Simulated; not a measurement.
# Where GaS has its plasmon

GaS, trigonal, space group R3̄m (No. 166); a = 3.604 Å and c = 23.968 Å. The response was computed with PBE, from independent transitions between the bands, on a mesh of 10 × 10 × 10 k-points, with Gaussian lines of 0.33 eV full width, widened afterwards by a Gaussian of 0.60 eV. The curves hold for a field across the optic axis.

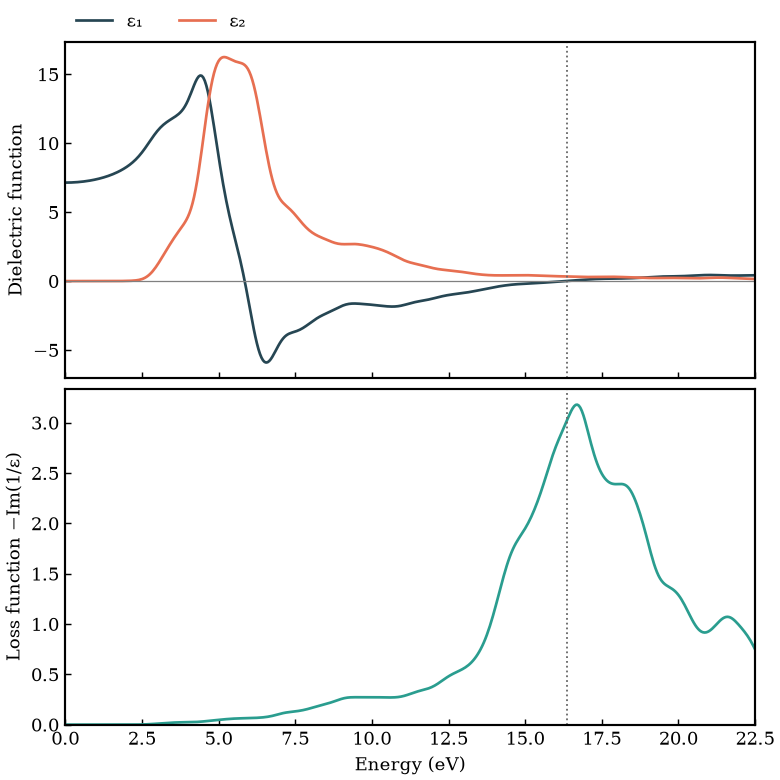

Of all losses up to 29 eV, where the spectrum ends, a fast electron suffers those of about 16.7 eV most readily: there the loss function peaks. Close by, at 16.4 eV (dotted), ε₁ rises through zero while ε₂ has fallen to 0.33: the mark of a plasmon. A smaller peak lies at 21.6 eV.

The loss is that of the limit of small momentum transfer. Local fields are left out. Whether GaS takes this structure at room conditions isn't tested here.

Measured cost: 24 min on 2 threads of Arm Neoverse N1, shared host (SCF and optical response, PBE, GaS, 4 atoms, k-mesh 7×7×7, cutoff 420 eV, dense mesh 10×10×10).
